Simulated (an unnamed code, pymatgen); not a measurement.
# The cell of Co₂CuS₄ by three functionals, against the measured one

Carrollite (Co₂CuS₄), cubic, space group Fd3̄m (No. 227), a = 9.478 Å, as measured (doi:10.1088/0022-3727/7/1/308). The cell and the atoms were relaxed at zero pressure with three functionals in the unnamed code.

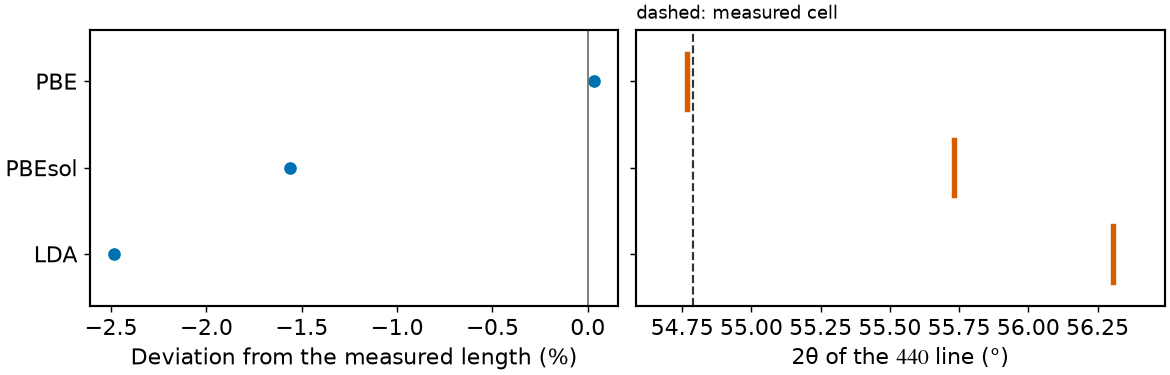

The volume deviates by −7.3 % with LDA, the smallest cell, to +0.1 % with PBE, the largest. LDA, PBEsol and PBE follow in their usual order: LDA binds most strongly, PBE least. In a powder pattern that matters: with Cu Kα radiation (1.5418 Å) the (440) line stands at 54.79° for the measured cell and between 54.77° and 56.31° for the computed ones, a smaller cell giving the larger angle. The computed cells leave out thermal expansion and zero-point motion, which usually make a real cell slightly larger; the temperature of the measurement isn't recorded.

| functional | a (Å) | volume (%) |
| --- | --- | --- |
| measured | 9.478 |  |
| LDA | 9.243 | −7.3 |
| PBEsol | 9.330 | −4.6 |
| PBE | 9.481 | +0.1 |

Wall times of the underlying runs (Co2CuS4), all on 4 threads of Intel Xeon 6975P-C (Granite Rapids), shared host:

| program | run | level | atoms | k-mesh | cutoff | wall time |
| --- | --- | --- | --- | --- | --- | --- |
| pymatgen | X-ray powder pattern | – | – | – | – | 1.1 s |
| unnamed code | cell relaxation | PBEsol, spin-polarised | 14 | 5×5×5 | 420 eV | 25 s |
| unnamed code | cell relaxation | LDA, spin-polarised | 14 | 5×5×5 | 420 eV | 29 s |
| unnamed code | cell relaxation | PBE, spin-polarised | 14 | 5×5×5 | 420 eV | 19 s |
